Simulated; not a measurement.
# Relaxation around an H interstitial in GaBO₃

An H interstitial in GaBO₃, a crystal with space group R3̄c: charge state −1, in a supercell of 81 atoms. The atoms were relaxed with PBEsol.

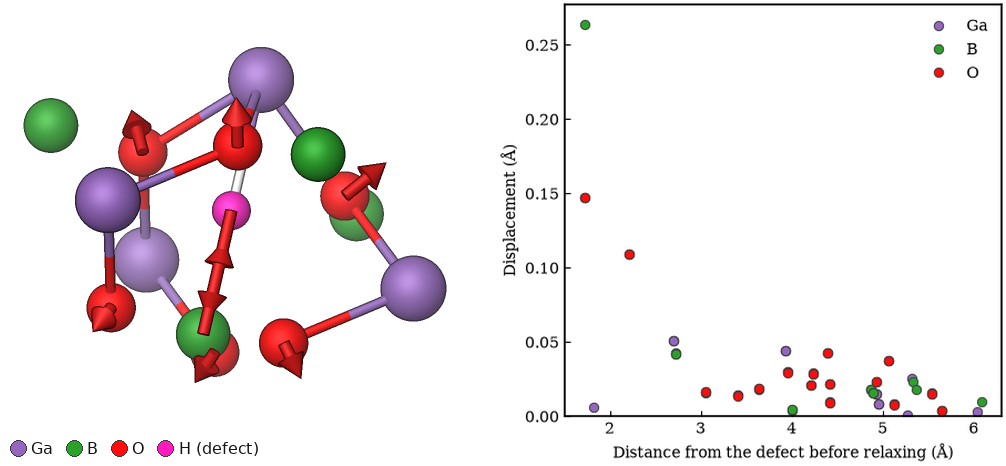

Left: the surroundings of the defect before relaxing, with arrows 5 times as long as the displacements. Right: how far each other atom moves.

The nearest neighbours of the H atom are one B, three O and one Ga. Some of them move toward it and others away: B from 1.72 Å to 1.16 Å; O from 1.73 Å to 2.00 Å; Ga from 1.82 Å to 2.12 Å. Three O from farther out come as near as that, 2.08 Å away. H itself leaves the site's centre by 0.30 Å. The largest displacement of another atom is 0.26 Å; beyond 4.6 Å, half the shortest distance between a defect and its periodic image, no atom moves by more than 0.04 Å.

The run (relaxation of atoms, PBEsol, Ga16B16HO48, 81 atoms, charge -1, k-mesh 1×1×1, cutoff 420 eV) took 94 s on 4 threads of Arm Neoverse V2, shared host.
